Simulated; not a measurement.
# Ge₂Sb₂Te₅: valence photoemission at four photon energies

Ge₂Sb₂Te₅, trigonal, space group P3̄m1 (No. 164), a = 4.294 Å and c = 17.101 Å. Computed with PBE (a plane-wave cutoff of 420 eV and 6 × 6 × 2 k-points); the density of states was taken on 12 × 12 × 4 k-points. Each shell's density of states is weighted with its atomic cross section and its angular factor (linearly polarised light, analyser at 0°) and broadened (Gaussian of 0.2 eV, Lorentzian of 0.1 eV growing by 0.05 eV per eV of depth).

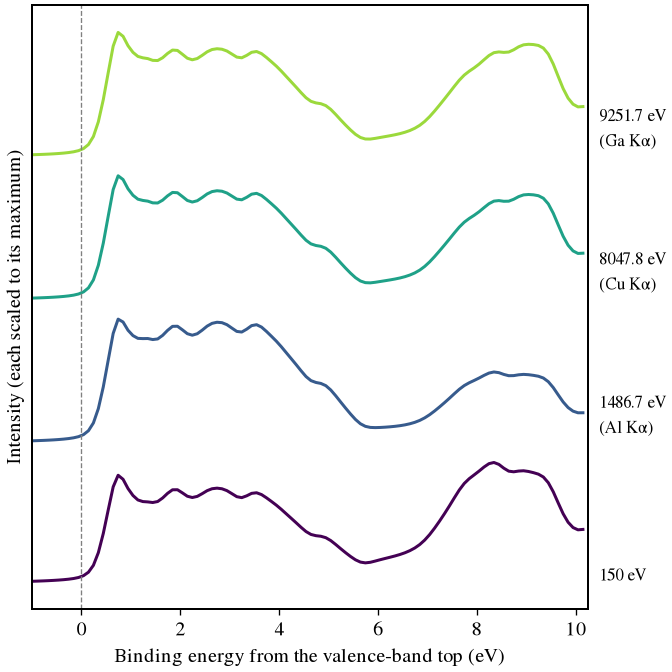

Shares of the plotted intensity:

```
    photon energy  Te 5p (%)  Ge 4s (%)  Sb 5s (%)  Te 5s (%)
           150 eV         29         20         15         14
1486.7 eV (Al Kα)         53         11         10          9
8047.8 eV (Cu Kα)         45         14         16         15
9251.7 eV (Ga Kα)         43         14         17         16
```

Te 5p gives 29 % of the plotted intensity at 150 eV and 43 % at 9251.7 eV. Other strong lines lie outside the plot: Te 5s at 11.2 eV, Ge 3d at 24.9 eV (with 150 and 1486.7 eV photons) and Sb 4d at 29.6 eV (with 1486.7, 8047.8 and 9251.7 eV photons). Measured levels of such inner shells lie deeper. Spin–orbit coupling, left out here, splits the Sb 4d line. With the lifetime broadening chosen here, their tails reach into the plot and count in the shares.

Kohn–Sham levels stand in for ionisation energies here, which is an approximation. Spin–orbit coupling is left out; with Te and Sb it would split and shift some states. The run says nothing on whether this crystal structure is the stable one.

The run (SCF, bands and DOS, PBE, Ge2Sb2Te5, 9 atoms, k-mesh 6×6×2, cutoff 420 eV, dense mesh 12×12×4) took 60 s on 4 threads of Arm Neoverse V2, shared host.
